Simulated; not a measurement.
Single-point calculation of Ni3Pt

The run: single-point calculation of Ni3Pt (Pm-3m, 4 atoms in the cell). Method and program: DFT LDA, scalar-relativistic, plane waves, PAW, spin-polarised.

The structure derives from a Materials Project entry. Figures and captions count atoms from 1; the log counts them from 0 in places.

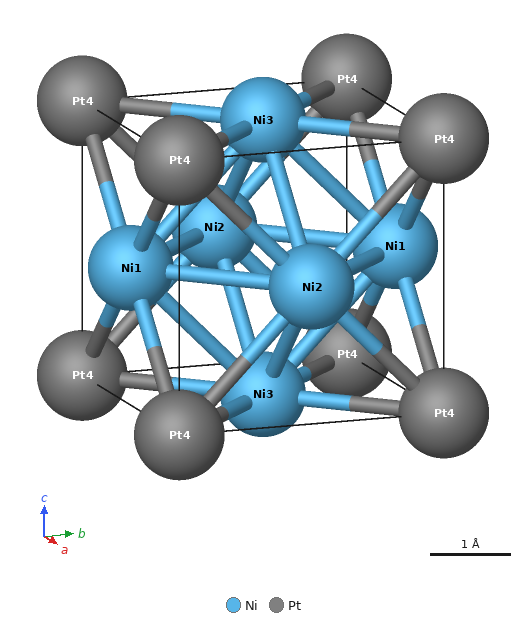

**Figure 1.** The input geometry (ball-and-stick view of the cell of the calculation, seen slightly off an axis; atoms are numbered from 1 in the order of the input). Near neighbours in the crystal (not all of them lie inside the picture): Ni has 8 Ni at 2.52 Å and 4 Pt at 2.52 Å; Pt has 12 Ni at 2.52 Å.

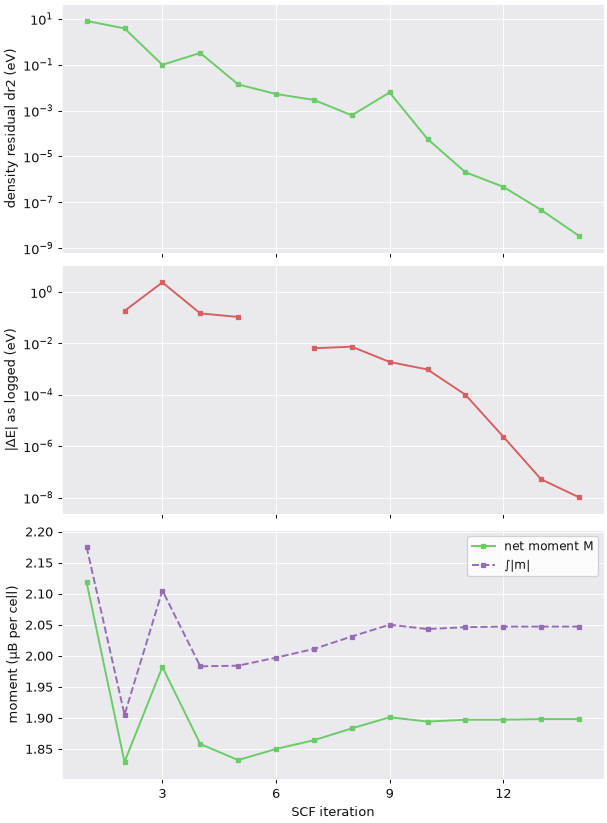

**Figure 2.** Convergence of the self-consistent field: density residual dr2, size of the energy change and magnetic moment against the SCF iteration. The residual falls unevenly and jumps up by a factor of two or more 2 times on the way down. The net moment goes from 2.1 to 1.9 μB per cell.

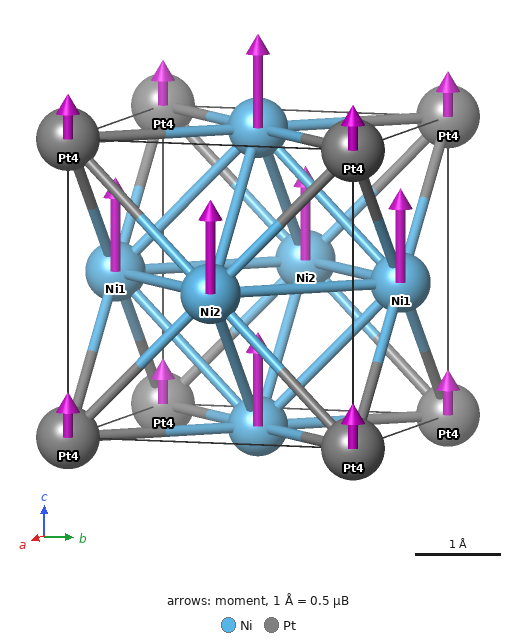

**Figure 3.** Magnetic moments of the sites as pink arrows (ball-and-stick view of the cell of the calculation, seen slightly off an axis; atoms are numbered from 1 in the order of the input); small moments hardly show. The run is collinear, so the axis drawn is arbitrary. Site moments: all 3 Ni atoms (0.56 μB); Pt4 (0.27 μB). They are counted near the atoms and needn't add up to the moment of the cell.

These pictures come from the run below.

Input file:
```yaml
crystal:
  lattice:
    - [3.5618756319, 0.0, 0.0]
    - [0.0, 3.5618756319, 0.0]
    - [0.0, 0.0, 3.5618756319]
  atoms:
    - { symbol: Ni, position: [0.5, 0.0, 0.5], spin: 0.62 }
    - { symbol: Ni, position: [0.0, 0.5, 0.5], spin: 0.62 }
    - { symbol: Ni, position: [0.5, 0.5, 0.0], spin: 0.62 }
    - { symbol: Pt, position: [0.0, 0.0, 0.0] }
basis:
  ecutwfc: 420
  ecutrho_ratio: 4
kpoints:
  mp_grid: { grid: [12, 12, 12] }
hamiltonian:
  xc: lda
scf:
  occupations: { method: gaussian, width: 0.05 }
output:
  forces: true
  stress: true
  eigenvalues: true
  populations: true
magnetization:
  spin_polarized: true
```

Launched with:
```bash
dft run input.yaml --threads 2 --pin off --max-ram 5120MiB --backend cpu --events-out ev --progress --plain --runs-dir out
```

Log:
```
Engine: dft, x86_64-unknown-linux-gnu
Pseudopotentials: kind: paw
Pseudopotential: Ni, paw, valence charge 18, recommended cutoff 420 eV (normal), Ni.paw
Pseudopotential: Pt, paw, valence charge 18, recommended cutoff 420 eV (normal), Pt.paw
Functional definition: SPW92
  exchange = slater_x
  correlation = pw_c
Crystal: 4 atoms, lattice volume = 45.189 Å³
Basis set: ecut = 420 eV, 895 PW (Γ)
Bands: 45, of which v1, the nominal top of the filled ones, is band 36 counted from 1 (35 counted from 0)
Symmetry: 48 space group operations
Space group: Pm-3m (ITA 221), of the structure as read, at distance tolerance 3.6e-5 Å
Magnetic group: BNS 221.92 (UNI 1594), of the structure as read, at distance tolerance 3.6e-5 Å
k-points: 84 of 1728
Non-local potential: Ni, projectors of the file, l = 0: 3, l = 1: 2, l = 2: 3, l = 3: 1
Non-local potential: Pt, projectors of the file, l = 0: 3, l = 1: 2, l = 2: 2, l = 3: 1
PAW form: soft (Blöchl's): semilocal exchange-correlation on the pseudo side does not see the compensation charge
PAW frozen core: Ni, regenerated for the run's functional, and the local potential with it (the file was generated under x = pbe(κ = 0.804, μ = 0.2195149727645171), c = pbe(β = 0.06672455060314922))
PAW frozen core: Pt, regenerated for the run's functional, and the local potential with it (the file was generated under x = pbe(κ = 0.804, μ = 0.2195149727645171), c = pbe(β = 0.06672455060314922))
PAW one-centre angular grid: Ni, 590 points (default); XC on 64 Gauss nodes
PAW one-centre angular grid: Pt, 590 points (default); XC on 64 Gauss nodes
Initial density: superposition of atomic densities (chi_scale 0.1, normalization cell)
Starting moments: Σ|m| = 1.86 μB on 3 of 4 sites
Initial wavefunctions: pseudopotential atomic-orbital guess
Functional: x = slater, c = lda
SCF iter   1: F=—  HF=-29562.512734 eV  |F-HF|=—  |Δ(HF+E_count)|=         —  Δρ=7.13e-2 (↑4.91e-2 ↓7.13e-2)  dr2=8.12e0  dr2_m=1.26e-1  M=2.118 μB ∫|m|=2.175 μB  β_m=0.30  ethr=3.10e-3  ⟨swp⟩=5.7  Hψ=25076  notcnv=0  defer=39
Mixer restart at iter 1: flushing history
preconditioner: auto → Kerker (q_TF=auto, 2.949 Å⁻¹)  [metal: Δε(μ)=0.000 eV  Ē_g=9.141 eV  σ=0.050 eV  W_gap=0.00  n_scr=18 (ndim 8)  ℏωp=34.9 eV  f_vac=0.000  D(μ)=7.41/eV (n_scr^D=122)]
spin=Collinear: Kerker preconditioning applied to the charge; magnetization (m = ρ↑ − ρ↓) channel mixes plain (no charge-response kernel on spin).
SCF iter   2: F=—  HF=-29562.694587 eV  |F-HF|=—  |Δ(HF+E_count)|=   1.82e-1  Δρ=4.32e-2 (↑3.07e-2 ↓4.32e-2)  dr2=3.84e0  dr2_m=2.06e-2  M=1.829 μB ∫|m|=1.905 μB  β_m=0.47  ethr=3.10e-3  ⟨swp⟩=2.0  Hψ=10324  notcnv=0  defer=467
SCF iter   3: F=—  HF=-29565.036096 eV  |F-HF|=—  |Δ(HF+E_count)|=    2.34e0  Δρ=1.78e-2 (↑9.97e-3 ↓1.78e-2)  dr2=9.90e-2  dr2_m=4.14e-2  M=1.982 μB ∫|m|=2.105 μB  β_m=0.44  ethr=3.10e-3  ⟨swp⟩=2.9  Hψ=12551  notcnv=0  defer=467
SCF iter   4: F=—  HF=-29565.182518 eV  |F-HF|=—  |Δ(HF+E_count)|=   1.46e-1  Δρ=1.46e-2 (↑1.27e-2 ↓1.46e-2)  dr2=3.27e-1  dr2_m=3.81e-3  M=1.858 μB ∫|m|=1.983 μB  β_m=0.44  ethr=1.37e-4  ⟨swp⟩=2.4  Hψ=15133  notcnv=0  defer=482
SCF iter   5: F=—  HF=-29565.288267 eV  |F-HF|=—  |Δ(HF+E_count)|=   1.06e-1  Δρ=8.62e-3 (↑8.62e-3 ↓4.01e-3)  dr2=1.39e-2  dr2_m=7.80e-3  M=1.832 μB ∫|m|=1.984 μB  β_m=0.42  ethr=1.37e-4  ⟨swp⟩=3.0  Hψ=14853  notcnv=0  defer=482
SCF iter   6: F=—  HF=-29565.340707 eV  |F-HF|=—  |Δ(HF+E_count)|=         —  Δρ=3.40e-3 (↑3.40e-3 ↓2.43e-3)  dr2=5.29e-3  dr2_m=1.05e-3  M=1.850 μB ∫|m|=1.997 μB  β_m=0.42  ethr=1.93e-5  ⟨swp⟩=2.9  Hψ=15433  notcnv=0  defer=491
Mixer restart at iter 6: flushing history
SCF iter   7: F=—  HF=-29565.347133 eV  |F-HF|=—  |Δ(HF+E_count)|=   6.43e-3  Δρ=2.20e-3 (↑2.20e-3 ↓2.11e-3)  dr2=2.94e-3  dr2_m=9.36e-5  M=1.864 μB ∫|m|=2.011 μB  β_m=0.71  ethr=7.34e-6  ⟨swp⟩=2.0  Hψ=10267  notcnv=0  defer=491
SCF iter   8: F=—  HF=-29565.354518 eV  |F-HF|=—  |Δ(HF+E_count)|=   7.38e-3  Δρ=1.57e-3 (↑4.35e-4 ↓1.57e-3)  dr2=6.25e-4  dr2_m=2.85e-4  M=1.883 μB ∫|m|=2.031 μB  β_m=0.86  ethr=4.08e-6  ⟨swp⟩=2.0  Hψ=13243  notcnv=0  defer=491
SCF iter   9: F=—  HF=-29565.356396 eV  |F-HF|=—  |Δ(HF+E_count)|=   1.88e-3  Δρ=3.50e-3 (↑1.42e-3 ↓3.50e-3)  dr2=6.18e-3  dr2_m=4.90e-4  M=1.901 μB ∫|m|=2.050 μB  β_m=0.63  ethr=8.68e-7  ⟨swp⟩=2.0  Hψ=14145  notcnv=0  defer=491  recentre
SCF iter  10: F=—  HF=-29565.355438 eV  |F-HF|=—  |Δ(HF+E_count)|=   9.58e-4  Δρ=4.46e-4 (↑1.46e-4 ↓4.46e-4)  dr2=5.81e-5  dr2_m=2.24e-5  M=1.894 μB ∫|m|=2.043 μB  β_m=0.74  ethr=8.68e-7  ⟨swp⟩=2.0  Hψ=14523  notcnv=0  defer=491
SCF iter  11: F=—  HF=-29565.355538 eV  |F-HF|=—  |Δ(HF+E_count)|=   1.00e-4  Δρ=6.35e-5 (↑3.53e-5 ↓6.35e-5)  dr2=2.07e-6  dr2_m=4.97e-7  M=1.897 μB ∫|m|=2.046 μB  β_m=0.79  ethr=8.06e-8  ⟨swp⟩=2.0  Hψ=10850  notcnv=0  defer=491
SCF iter  12: F=—  HF=-29565.355541 eV  |F-HF|=—  |Δ(HF+E_count)|=   2.34e-6  Δρ=1.65e-5 (↑1.65e-5 ↓1.42e-5)  dr2=4.77e-7  dr2_m=4.04e-9  M=1.897 μB ∫|m|=2.047 μB  β_m=0.90  ethr=2.88e-9  ⟨swp⟩=2.0  Hψ=10681  notcnv=0  defer=491
SCF iter  13: F=—  HF=-29565.355541 eV  |F-HF|=—  |Δ(HF+E_count)|=   5.13e-8  Δρ=5.28e-6 (↑5.28e-6 ↓4.29e-6)  dr2=4.68e-8  dr2_m=2.36e-10  M=1.898 μB ∫|m|=2.047 μB  β_m=0.95  ethr=6.62e-10  ⟨swp⟩=2.4  Hψ=11389  notcnv=0  defer=491
SCF iter  14: F=-29565.355541 eV  HF=-29565.355541 eV  |F-HF|=2.76e-9  |Δ(HF+E_count)|=   1.02e-8  Δρ=2.87e-6 (↑2.28e-6 ↓2.87e-6)  dr2=3.47e-9  dr2_m=1.17e-9  M=1.898 μB ∫|m|=2.047 μB  ethr=6.50e-11  ⟨swp⟩=7.8  Hψ=31427  notcnv=0
SCF 1 converged in 14 iterations: F = -29565.355541 eV  dr2 = 3.47e-9
  greatest PAW one-centre occupation: 1.002 electrons in one spin orbital (limit 2), on the Ni atom at site 2 (counted from 0), in its partial waves of l = 1
SCF converged after 14 iterations
Magnetization: 1.8976 μB (36.9488 up, 35.0512 down)
Absolute magnetization: 2.0488 μB (∫|ρ↑−ρ↓|, with the PAW one-centre terms)
Spin contamination: 0.0117 ħ² per cell (⟨S²⟩ above its minimum at these occupations)
Per-site moments (μB) at R_I (Å): [(0.5624166028904418, 1.0389333953870887), (0.5624166028904406, 1.0389333953870887), (0.5624166028904414, 1.0389333953870887), (0.271252148290947, 1.0389333953870887)]
Free energy (F): -29565.355541 eV
Harris-Foulkes:  -29565.355541 eV  (|F-HF|=2.76e-9)
Internal energy: -29565.346139 eV  (E = F + TS)
E sigma→0 (E₀):  -29565.350840 eV
Entropy (-TS):   -0.009401 eV (-2.350 meV/atom)
Fermi energy:    20.798407 eV
--- Per-component energies (eV) ---
  E_band       = -882.903340
  E_kinetic    = 1493.128896
  E_local      = -11585.394835  (includes V_loc(G=0)·N_el)
  E_nonlocal   = 2124.264374
  E_hartree    = 4796.790403
  E_xc         = -517.084262
  E_vxc        = -635.062115  (∫ρ·V_xc dr)
  E_paw        = -13867.952067  (= ΣΔE_a)
  E_vpaw       = -1873.419676  (= ΣTr[D̂ρ^β])
  E_aug_tail   = 0.001341  (compensation charges beyond the density's cutoff)
  E_ewald      = -12010.866220
  E_core_change = 1.766231  (= ΣΔE_core)
  E_smearing   = -0.009401  (= −TS)
  E_closure    = 0.000000  (closes the sum)
  Σ components = -29565.355541   (vs F -29565.355541, Δ=0.00e0)
--- Forces (eV/Å), atoms counted from 1 ---
  atom   1  Ni    -0.00000000    -0.00000000     0.00000000
  atom   2  Ni     0.00000000    -0.00000000     0.00000000
  atom   3  Ni     0.00000000     0.00000000    -0.00000000
  atom   4  Pt     0.00000000     0.00000000     0.00000000
  max |Σ_I F_I| component: 6.05e-29 eV/Å
--- Stress (GPa, compression-positive) ---
       -0.002972      -0.000000       0.000000
        0.000000      -0.002972       0.000000
       -0.000000       0.000000      -0.002972
  P = ⅓ Tr σ = -0.0030 GPa (-0.030 kbar)
--- Band table (eV; the first three rows and the last of 168) ---
  k-point 0 ↑: bands = ["-81.9372", "-81.9071", "-81.9071", "-78.1196", "-42.8090", "-42.8090", "-42.8090", "-42.7472", "-42.7472", "-42.7472", "-42.6575", "-42.6575", "-42.6575", "-32.2552", "-32.2552", "-32.2552", "10.8203", "14.3389", "14.3389", "15.3725", "15.3725", "15.3725", "16.0931", "18.1736", "18.1736", "18.1736", "19.5092", "19.5092", "20.2046", "20.3602", "20.3602", "20.3602", "20.6279", "20.6279", "21.0527", "21.0527", "21.0527", "22.9627", "22.9627", "22.9627", "29.5188", "31.6727", "31.6727", "33.5063", "33.5063"]
  k-point 1 ↑: bands = ["-81.9367", "-81.9075", "-81.9071", "-78.1196", "-42.8077", "-42.8077", "-42.8070", "-42.7475", "-42.7475", "-42.7473", "-42.6595", "-42.6584", "-42.6584", "-32.2564", "-32.2554", "-32.2554", "10.9173", "14.3856", "14.3962", "15.4013", "15.4105", "15.4105", "16.1238", "18.1353", "18.2011", "18.2011", "19.4722", "19.5227", "20.1719", "20.1987", "20.1987", "20.3603", "20.5631", "20.5876", "20.7900", "20.7900", "21.0504", "22.5294", "23.3963", "23.3963", "29.7526", "31.5474", "31.9930", "33.5000", "33.5219"]
  k-point 2 ↑: bands = ["-81.9354", "-81.9088", "-81.9071", "-78.1196", "-42.8040", "-42.8040", "-42.8012", "-42.7486", "-42.7486", "-42.7475", "-42.6655", "-42.6609", "-42.6609", "-32.2595", "-32.2557", "-32.2557", "11.2030", "14.5182", "14.5510", "15.4842", "15.5233", "15.5233", "16.2126", "18.0265", "18.2824", "18.2824", "19.3640", "19.5617", "19.6876", "19.6876", "20.0658", "20.3606", "20.3724", "20.4407", "20.4407", "20.4858", "21.0445", "21.5281", "24.2977", "24.2977", "30.0864", "31.2324", "32.9568", "33.3374", "33.3374"]
  k-point 83 ↓: bands = ["-81.2384", "-81.2384", "-81.2384", "-77.9621", "-42.1725", "-42.1725", "-42.1725", "-42.1434", "-42.0518", "-42.0518", "-42.0518", "-41.9692", "-41.9692", "-32.0806", "-32.0806", "-32.0806", "14.5793", "14.5793", "14.5793", "15.6271", "17.5542", "17.5542", "18.6215", "18.6215", "18.6215", "18.8489", "18.8489", "18.8489", "20.1538", "20.3852", "20.3852", "20.3852", "20.7829", "20.7829", "20.7829", "21.0710", "21.0710", "21.1252", "21.1252", "21.1252", "26.0875", "28.0208", "28.0208", "28.0208", "40.0997"]
--- Löwdin populations: 4 sites ---
  site symbol       q [e]    m [muB]
     0     Ni     17.7195     0.5478
     1     Ni     17.7195     0.5478
     2     Ni     17.7195     0.5478
     3     Pt     18.0369     0.3151
  spilling = 0.011175 (of n_electrons = 72.000000)
```

File populations.tsv:
```
# site	symbol	l	j	q_up	q_dn
# orbitals = lowdin
# n_electrons = 72.000000
# spilling = 0.011175
0	Ni	0_3S	-	0.997936	0.997992
0	Ni	0_4S	-	0.441873	0.449350
0	Ni	1_3P	-	2.999188	2.999117
0	Ni	2_3D	-	4.694639	4.139409
1	Ni	0_3S	-	0.997936	0.997992
1	Ni	0_4S	-	0.441873	0.449350
1	Ni	1_3P	-	2.999188	2.999117
1	Ni	2_3D	-	4.694639	4.139409
2	Ni	0_3S	-	0.997936	0.997992
2	Ni	0_4S	-	0.441873	0.449350
2	Ni	1_3P	-	2.999188	2.999117
2	Ni	2_3D	-	4.694639	4.139409
3	Pt	0_5S	-	0.989422	0.989419
3	Pt	0_6S	-	0.545712	0.550627
3	Pt	1_5P	-	2.997057	2.997044
3	Pt	2_5D	-	4.643775	4.323803
```

Key numbers:

| quantity | value |
| --- | --- |
| outcome | converged |
| space group (tolerance 0.01 Å) | Pm-3m (221) |
| electrons treated | 72 |
| free energy | −29565.3555 eV |
| Fermi energy | 20.798 eV |
| gap on the k-point mesh | none (metallic) |
| net moment of the cell | 1.90 μB |
| integrated absolute moment | 2.05 μB |
| pressure | 0.00 GPa |
| largest force (length of the vector) | under 0.001 eV/Å |
| hardware | 2 threads of Intel Xeon (Granite Rapids), 32 GiB of memory available, shared host |
| wall time | 8.7 s (CPU time 17 s) |
| peak memory | 0.64 GiB |

Remarks:

Spin–orbit coupling is left out, which matters for Pt.
